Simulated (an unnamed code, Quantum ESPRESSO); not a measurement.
**MgBr2 (model structure) sheet: optical absorption**

Wanted: the polarisability per area and the absorbance of a MgBr2 (model structure) sheet. The structure is a model built here, which may or may not match a known phase. The cell is first relaxed with the unnamed code.

Main program and level: Quantum ESPRESSO 7.5; DFT, PBE, plane waves with norm-conserving potentials (PseudoDojo), scalar-relativistic, independent-particle optical response without local fields and without the non-local commutator.

### Step 1. Starting point

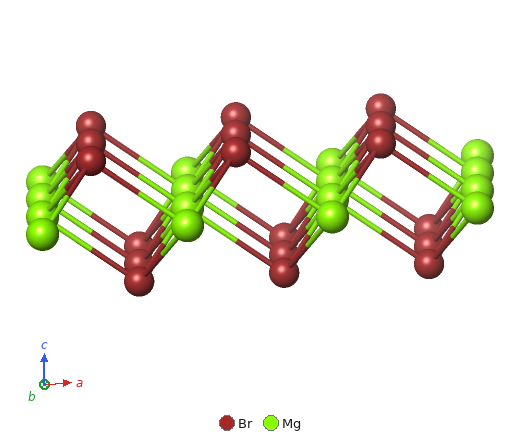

The starting structure, seen nearly edge on (bromine red, magnesium green). 3×3×1 cells are drawn. Some periodic images of atoms are drawn too.

The cell holds 3 atoms: 2 Br and 1 Mg. Its edges and angles: a = 3.893 Å, b = 3.893 Å, c = 29.846 Å, α = 90.0°, β = 90.0°, γ = 60.0°. All Mn replaced by Mg in a single layer of MnBr2. Vacuum lies along c. The height across the vacuum is the one that the program set for its solve, not the one typed.

### Step 2. Relaxation

Spectra hang on bond lengths, so the cell is first brought to its minimum.

This step: DFT, PBE, plane-wave PAW, default files, scalar-relativistic, relaxation (unnamed code).

File input.yaml:

```yaml
crystal:
  lattice:
    - [3.8929017874, 2.9e-09, 0.0]
    - [1.9464508912, 3.3713518437, 0.0]
    - [0.0, 0.0, 19.00877751]
  atoms:
    - { symbol: Br, position: [0.6666666667, 0.6666666667, 0.42048234] }
    - { symbol: Br, position: [0.3333333333, 0.3333333333, 0.57951766] }
    - { symbol: Mg, position: [0.0, 0.0, 0.5] }
  periodic: [true, true, false]
kpoints:
  mp_grid: { grid: [7, 7, 1] }
scf:
  occupations: { method: fermi_dirac, width: 0.05 }
hamiltonian:
  xc: pbe
output:
  forces: true
  stress: true
relax:
  f_tol: 0.02
  max_steps: 50
  cell: {}
```

Started as:

```bash
$ dft run input.yaml --threads 4 --pin off --max-ram 8192MiB --backend cpu --events-out ev --progress --plain --runs-dir out
```

Numbers of over 12 decimals in the logs are rounded to 6 here.

What it wrote:

```text
Warning: crystal.periodic: the lattice vector that does not repeat stood 0.000° off the slab's normal, 19.009 Å along it as the deck builds it. The run solves the slab on a vector along the normal, 29.846 Å long, with every atom where it was (on the deck's vector they left 15.99 Å outside them, and the widest stretch free of ions among them is 1.51 Å). A fractional position that the run reports is one of the run's ce [...]
crystal.periodic: the lattice vector that does not repeat stood 0.000° off the slab's normal, 19.009 Å along it as the deck builds it. The run solves the slab on a vector along the normal, 29.846 Å long, with every atom where it was (on the deck's vector they left 15.99 Å outside them, and the widest stretch free of ions among them is 1.51 Å). A fractional position that the run reports is one of the run's cell, which [...]
Engine: dft, aarch64-unknown-linux-gnu
Pseudopotentials: kind: paw
Pseudopotential: Br, paw, valence charge 7, recommended cutoff 420 eV (normal), Br.paw
Pseudopotential: Mg, paw, valence charge 10, recommended cutoff 420 eV (normal), Mg.paw
Functional definition: PBE
  parameter kappa = 0.804
  parameter beta = 0.066725
  exchange = pbe_x(kappa = kappa, mu = beta*pi^2/3)
  correlation = pbe_c(beta = beta)
Crystal: 3 atoms, lattice volume = 391.711 Å³
Basis set: ecut = 420 eV, 7791 PW (Γ), exchange–correlation on 54×54×400 points (8 copies of the dense FFT grid, shifted against one another)
Bands: 16, of which v1, the nominal top of the filled ones, is band 12 counted from 1 (11 counted from 0)
Symmetry: 12 space group operations
Space group: P-3m1 (ITA 164), of the structure as read, at distance tolerance 7.3e-5 Å
k-points: 8 of 49
Non-local potential: Br, projectors of the file, l = 0: 2, l = 1: 2, l = 2: 2
Non-local potential: Mg, projectors of the file, l = 0: 3, l = 1: 2, l = 2: 1
PAW form: soft (Blöchl's): semilocal exchange-correlation on the pseudo side does not see the compensation charge
PAW one-centre angular grid: Br, 110 points (default); XC on 64 Gauss nodes
PAW one-centre angular grid: Mg, 110 points (default); XC on 64 Gauss nodes
Initial density: superposition of atomic densities (neutral atoms: chi_scale 0, normalization atom), corrected by the library's trained network
Initial wavefunctions: pseudopotential atomic-orbital guess
Functional: x = pbe(κ = 0.804, μ = 0.219515), c = pbe(β = 0.066725)
SCF iter   1: F=—  HF=-7494.684468 eV  |F-HF|=—  |Δ(HF+E_count)|=         —  Δρ=3.11e-4  dr2=5.27e-4  ethr=1.77e-3  ⟨swp⟩=14.9  Hψ=1213  notcnv=0
preconditioner: auto → none  [insulator: Δε(μ)=4.730 eV  Ē_g=11.480 eV  σ=0.050 eV  W_gap=1.00  n_scr=16 (ndim 8)  ℏωp=7.5 eV  f_vac=0.766  D(μ)=0.00/eV (n_scr^D=0)  ε∞_Penn≈1.4]
SCF iter   2: F=—  HF=-7494.685839 eV  |F-HF|=—  |Δ(HF+E_count)|=   1.37e-3  Δρ=2.18e-4  dr2=5.00e-4  ethr=2.19e-6  ⟨swp⟩=4.4  Hψ=439  notcnv=0
SCF iter   3: F=—  HF=-7494.685772 eV  |F-HF|=—  |Δ(HF+E_count)|=   6.65e-5  Δρ=1.02e-4  dr2=3.16e-5  ethr=2.08e-6  ⟨swp⟩=2.0  Hψ=172  notcnv=0
SCF iter   4: F=—  HF=-7494.685831 eV  |F-HF|=—  |Δ(HF+E_count)|=   5.87e-5  Δρ=3.33e-5  dr2=5.82e-6  ethr=1.32e-7  ⟨swp⟩=3.2  Hψ=262  notcnv=0
SCF iter   5: F=—  HF=-7494.685835 eV  |F-HF|=—  |Δ(HF+E_count)|=   3.89e-6  Δρ=1.25e-5  dr2=3.61e-7  ethr=2.42e-8  ⟨swp⟩=2.2  Hψ=180  notcnv=0
SCF iter   6: F=-7494.685837 eV  HF=-7494.685837 eV  |F-HF|=5.01e-8  |Δ(HF+E_count)|=   1.69e-6  Δρ=3.12e-6  dr2=8.67e-8  ethr=4.17e-10  ⟨swp⟩=7.0  Hψ=591  notcnv=0
SCF 1 converged in 6 iterations: F = -7494.685837 eV  dr2 = 8.67e-8
  greatest PAW one-centre occupation: 1.000 electrons in one spin orbital (limit 2), on the Mg atom at site 2 (counted from 0), in its partial waves of l = 0
relax step   1: F+E_penalty+E_count = -7494.68583651 eV  Δ(F+E_penalty+E_count) = +0.000e0 eV  max|allowed force component| = 4.511e-2 eV/Å  Δτ_max = 0.0000 Å  P = -0.192 N/m  Ω = 391.711 Å³  fix = [c, alpha, beta]  reactions: c -0.000 N/m  (6 SCF iters, dr2 threshold 1.00e-7 eV, accepted)
Crystal: 3 atoms, lattice volume = 391.099 Å³
Basis set: ecut = 420 eV, 7767 PW (Γ), exchange–correlation on 54×54×400 points (8 copies of the dense FFT grid, shifted against one another)
Initial density: handed on by an earlier stage of this run
Initial wavefunctions: those handed on with the density
iter 1 solved again at ethr=1.85e-6 eV; its pass at ethr=3.10e-3 eV (dr2=4.44e-4 eV) is discarded
SCF iter   1: F=—  HF=-7494.686222 eV  |F-HF|=—  |Δ(HF+E_count)|=         —  Δρ=2.14e-4  dr2=4.87e-4  ethr=1.85e-6  ⟨swp⟩=3.8  Hψ=1034  notcnv=0
preconditioner: auto → none  [insulator: Δε(μ)=4.776 eV  Ē_g=11.515 eV  σ=0.050 eV  W_gap=1.00  n_scr=16 (ndim 8)  ℏωp=7.5 eV  f_vac=0.768  D(μ)=0.00/eV (n_scr^D=0)  ε∞_Penn≈1.4]
SCF iter   2: F=—  HF=-7494.686118 eV  |F-HF|=—  |Δ(HF+E_count)|=   1.04e-4  Δρ=1.04e-4  dr2=1.10e-4  ethr=1.85e-6  ⟨swp⟩=2.1  Hψ=182  notcnv=0
SCF iter   3: F=—  HF=-7494.686064 eV  |F-HF|=—  |Δ(HF+E_count)|=   5.35e-5  Δρ=5.09e-5  dr2=9.18e-6  ethr=4.57e-7  ⟨swp⟩=2.5  Hψ=189  notcnv=0
SCF iter   4: F=—  HF=-7494.686063 eV  |F-HF|=—  |Δ(HF+E_count)|=   1.21e-6  Δρ=1.02e-5  dr2=2.86e-7  ethr=3.83e-8  ⟨swp⟩=2.4  Hψ=201  notcnv=0
SCF iter   5: F=-7494.686063 eV  HF=-7494.686063 eV  |F-HF|=1.70e-8  |Δ(HF+E_count)|=   9.32e-8  Δρ=2.03e-6  dr2=2.76e-8  ethr=5.30e-10  ⟨swp⟩=7.0  Hψ=604  notcnv=0
SCF 2 converged in 5 iterations: F = -7494.686063 eV  dr2 = 2.76e-8
relax step   2: F+E_penalty+E_count = -7494.68606336 eV  Δ(F+E_penalty+E_count) = -2.269e-4 eV  max|allowed force component| = 3.949e-2 eV/Å  Δτ_max = 0.0139 Å  P = -0.016 N/m  Ω = 391.099 Å³  energy of the carried Pulay correction = +7.539e-6 eV  fix = [c, alpha, beta]  reactions: c -0.000 N/m  (5 SCF iters, dr2 threshold 1.27e-7 eV, accepted)
Crystal: 3 atoms, lattice volume = 390.542 Å³
Basis set: ecut = 420 eV, 7743 PW (Γ), exchange–correlation on 54×54×400 points (8 copies of the dense FFT grid, shifted against one another)
iter 1 solved again at ethr=3.53e-7 eV; its pass at ethr=3.10e-3 eV (dr2=8.47e-5 eV) is discarded
SCF iter   1: F=—  HF=-7494.686456 eV  |F-HF|=—  |Δ(HF+E_count)|=         —  Δρ=1.10e-4  dr2=9.86e-5  ethr=3.53e-7  ⟨swp⟩=4.4  Hψ=1061  notcnv=0
preconditioner: auto → none  [insulator: Δε(μ)=4.767 eV  Ē_g=11.504 eV  σ=0.050 eV  W_gap=1.00  n_scr=16 (ndim 8)  ℏωp=7.5 eV  f_vac=0.767  D(μ)=0.00/eV (n_scr^D=0)  ε∞_Penn≈1.4]
SCF iter   2: F=—  HF=-7494.686429 eV  |F-HF|=—  |Δ(HF+E_count)|=   2.71e-5  Δρ=5.01e-5  dr2=2.00e-5  ethr=3.53e-7  ⟨swp⟩=2.0  Hψ=173  notcnv=0
SCF iter   3: F=—  HF=-7494.686425 eV  |F-HF|=—  |Δ(HF+E_count)|=   4.74e-6  Δρ=2.55e-5  dr2=2.89e-6  ethr=8.33e-8  ⟨swp⟩=2.4  Hψ=177  notcnv=0
SCF iter   4: F=—  HF=-7494.686424 eV  |F-HF|=—  |Δ(HF+E_count)|=   4.07e-7  Δρ=8.76e-6  dr2=2.60e-7  ethr=1.20e-8  ⟨swp⟩=3.1  Hψ=223  notcnv=0
SCF iter   5: F=-7494.686424 eV  HF=-7494.686424 eV  |F-HF|=2.64e-11  |Δ(HF+E_count)|=   1.19e-8  Δρ=1.63e-6  dr2=9.51e-9  ethr=4.06e-10  ⟨swp⟩=6.9  Hψ=555  notcnv=0
SCF 3 converged in 5 iterations: F = -7494.686424 eV  dr2 = 9.51e-9
relax step   3: F+E_penalty+E_count = -7494.68642422 eV  Δ(F+E_penalty+E_count) = -3.609e-4 eV  max|allowed force component| = 1.985e-3 eV/Å  Δτ_max = 0.0076 Å  P = -0.050 N/m  Ω = 390.542 Å³  energy of the carried Pulay correction = +1.441e-5 eV  fix = [c, alpha, beta]  reactions: c -0.000 N/m  (5 SCF iters, dr2 threshold 9.75e-8 eV, accepted)
[...]
relax step   4: F+E_penalty+E_count = -7494.68647783 eV  Δ(F+E_penalty+E_count) = -5.361e-5 eV  max|allowed force component| = 2.026e-3 eV/Å  Δτ_max = 0.0017 Å  P = -0.026 N/m  Ω = 389.959 Å³  energy of the carried Pulay correction = +2.161e-5 eV  fix = [c, alpha, beta]  reactions: c -0.000 N/m  (5 SCF iters, dr2 threshold 3.74e-9 eV, accepted)
Initial wavefunctions: pseudopotential atomic-orbital guess (no wavefunctions were taken with the density)
iter 1 solved again at ethr=7.08e-6 eV; its pass at ethr=3.10e-3 eV (dr2=1.70e-3 eV) is discarded
SCF iter   1: F=—  HF=-7494.686463 eV  |F-HF|=—  |Δ(HF+E_count)|=         —  Δρ=2.57e-6  dr2=8.56e-9  ethr=7.08e-6  ⟨swp⟩=4.1  Hψ=1600  notcnv=0
eigensolver tolerance schedule: the retry pair's looser diagonalisation over-reported the residual by 198619.11 of it (diagonalisation noise at an unbounded share of the residual, at the tolerance the schedule requests for it); recorded, not acted on — ethr = c·dr2/N_el stays at c = 1.0e-1
preconditioner: auto → none  [insulator: Δε(μ)=4.765 eV  Ē_g=11.505 eV  σ=0.050 eV  W_gap=1.00  n_scr=16 (ndim 8)  ℏωp=7.5 eV  f_vac=0.767  D(μ)=0.00/eV (n_scr^D=0)  ε∞_Penn≈1.4]
SCF iter   2: F=—  HF=-7494.686451 eV  |F-HF|=—  |Δ(HF+E_count)|=   1.20e-5  Δρ=1.53e-6  dr2=5.18e-9  ethr=3.57e-11  ⟨swp⟩=7.1  Hψ=538  notcnv=0
SCF iter   3: F=—  HF=-7494.686451 eV  |F-HF|=—  |Δ(HF+E_count)|=  3.48e-10  Δρ=9.94e-7  dr2=1.15e-9  ethr=2.16e-11  ⟨swp⟩=2.4  Hψ=179  notcnv=0
SCF iter   4: F=—  HF=-7494.686451 eV  |F-HF|=—  |Δ(HF+E_count)|=  8.39e-10  Δρ=4.87e-7  dr2=3.89e-10  ethr=4.79e-12  ⟨swp⟩=2.4  Hψ=186  notcnv=0
SCF iter   5: F=—  HF=-7494.686451 eV  |F-HF|=—  |Δ(HF+E_count)|=  2.07e-10  Δρ=1.40e-7  dr2=2.62e-11  ethr=1.62e-12  ⟨swp⟩=2.4  Hψ=194  notcnv=0
SCF iter   6: F=-7494.686451 eV  HF=-7494.686451 eV  |F-HF|=1.27e-11  |Δ(HF+E_count)|=  3.27e-11  Δρ=2.95e-8  dr2=1.00e-12  ethr=1.00e-12  ⟨swp⟩=8.5  Hψ=717  notcnv=0
SCF 5 converged in 6 iterations: F = -7494.686451 eV  dr2 = 1.00e-12
relax step   5: F+E_penalty+E_count = -7494.68645096 eV  Δ(F+E_penalty+E_count) = +2.687e-5 eV  max|allowed force component| = 2.015e-3 eV/Å  Δτ_max = 0.0000 Å  P = -0.025 N/m  Ω = 389.959 Å³  fix = [c, alpha, beta]  reactions: c -0.000 N/m  stress off target by 2.55e-2 N/m on what of the cell is left free  SCF on the basis re-selected at this cell (its energy is not comparable with the rows above)  (6 SCF iters)
basis re-selected at this cell: Δ(F+E_penalty+E_count) = +2.687e-5 eV, ΔP = +0.000 N/m vs the last step (what re-selecting the basis moved, of the pressure what is left beyond the Pulay correction that the steps carried, after the strain that the cell walked since its last selection, with what the two solves' SCF thresholds leave and, on support functions, any second-order correction that the steps lacked; it is no m [...]
SCF converged after 6 iterations
Free energy (F): -7494.686451 eV
Harris-Foulkes:  -7494.686451 eV  (|F-HF|=1.27e-11)
Internal energy: -7494.686451 eV  (E = F + TS)
E sigma→0 (E₀):  -7494.686451 eV
Fermi energy:    -5.002847 eV
--- Per-component energies (eV) ---
  E_band       = -639.912180
  E_kinetic    = 343.233225
  E_local      = -26068.645528  (includes V_loc(G=0)·N_el)
  E_nonlocal   = 235.965959
  E_hartree    = 12573.532059
  E_xc         = -558.417833
  E_vxc        = -245.074961  (∫ρ·V_xc dr)
  E_paw        = -4786.294026  (= ΣΔE_a)
  E_vpaw       = -52.454981  (= ΣTr[D̂ρ^β])
  E_aug_tail   = -0.000007  (compensation charges beyond the density's cutoff)
  E_ewald      = 10765.939700
  E_smearing   = -0.000000  (= −TS)
  E_closure    = -0.000000  (closes the sum)
  Σ components = -7494.686451   (vs F -7494.686451, Δ=0.00e0)
--- Forces (eV/Å), atoms counted from 1 ---
  atom   1  Br     0.00000000     0.00000000     0.00201523
  atom   2  Br    -0.00000000    -0.00000000    -0.00201523
  atom   3  Mg    -0.00000000     0.00000000     0.00000000
  max |Σ_I F_I| component: 1.85e-17 eV/Å
--- 2D stress c σ (N/m, compression-positive) ---
       -0.025484       0.000000      -0.000000
        0.000000      -0.025484      -0.000000
       -0.000000      -0.000000      -0.000000
  P = ½ c Tr σ = -0.0255 N/m
--- Relaxed structure (4 steps of the walk, 4 accepted, 1 SCFs on fresh bases) ---
  F+E_penalty+E_count = -7494.68645096 eV   max|allowed force component| = 2.015e-3 eV/Å   (the final SCF, on the basis selected at the relaxed cell)
  cell:  # Å, volume = 389.9590 Å³
    - [3.884187, 2.8868983080043574e-9, 0]
    - [1.942093, 3.363804, 0]
    - [0, 0, 29.846134]
  atoms:
    - { symbol: Br, position: [0.666667, 0.666667, 0.267956] }
    - { symbol: Br, position: [0.333333, 0.333333, 0.368936] }
    - { symbol: Mg, position: [0, 0, 0.318446] }
```

Elapsed: 3.4 s, on 4 threads of Arm Neoverse V2, shared host; peak memory 0.54 GiB.

With the open boundary the program solves in a cell lengthened to 29.8 Å along the normal; volumes below are of that cell.

Step by step:

| step | energy less that of the first step (eV) | largest force component (eV/Å) | volume (Å³) |
| --- | --- | --- | --- |
| 1 | 0.0000 | 0.0451 | 391.71 |
| 2 | -0.0002 | 0.0395 | 391.10 |
| 3 | -0.0006 | 0.0020 | 390.54 |
| 4 | -0.0006 | 0.0020 | 389.96 |
| 5* | -0.0006 | 0.0020 | 389.96 |

Relaxation steps marked * repeat the geometry before them on a plane-wave basis chosen anew for their cell, so energy and pressure can jump there.

The run keeps the 12 symmetry operations that it works with, so distortions that break them were not tested.

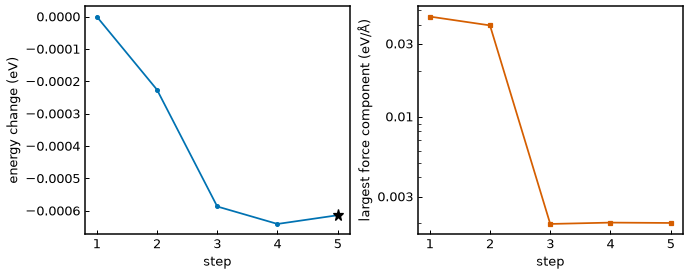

Energy and largest force along the relaxation. Stars mark steps on a basis chosen anew.

| cell as run | before | after | change |
| --- | --- | --- | --- |
| a (Å) | 3.893 | 3.884 | -0.2 % |
| b (Å) | 3.893 | 3.884 | -0.2 % |

The relaxed structure:

```cif
data_structure
_symmetry_space_group_name_H-M 'P 1'
_symmetry_Int_Tables_number 1
_cell_length_a 3.8842
_cell_length_b 3.8842
_cell_length_c 29.8461
_cell_angle_alpha 90.000
_cell_angle_beta 90.000
_cell_angle_gamma 60.000
_cell_volume 389.96
loop_
_atom_site_label
_atom_site_type_symbol
_atom_site_fract_x
_atom_site_fract_y
_atom_site_fract_z
_atom_site_occupancy
Br1 Br 0.66667 0.66667 0.26796 1
Br2 Br 0.33333 0.33333 0.36894 1
Mg3 Mg 0.00000 0.00000 0.31845 1
```

The relaxation ends with a largest force component of 0.0020 eV/Å.

(Continued in part 2 of 4.)

[Machine, clock, banner and «Message from routine» lines are left out of the logs.]

[Logs are printed without paths, hosts, clocks, repeated set-up lines and the standing remarks that a program may print on its own settings, such as how far it seeks lower states.]

[Hosts, paths, dates, database ids (printed as entryN), source tags and the programs' standing remarks are cut or masked in the printed files.]
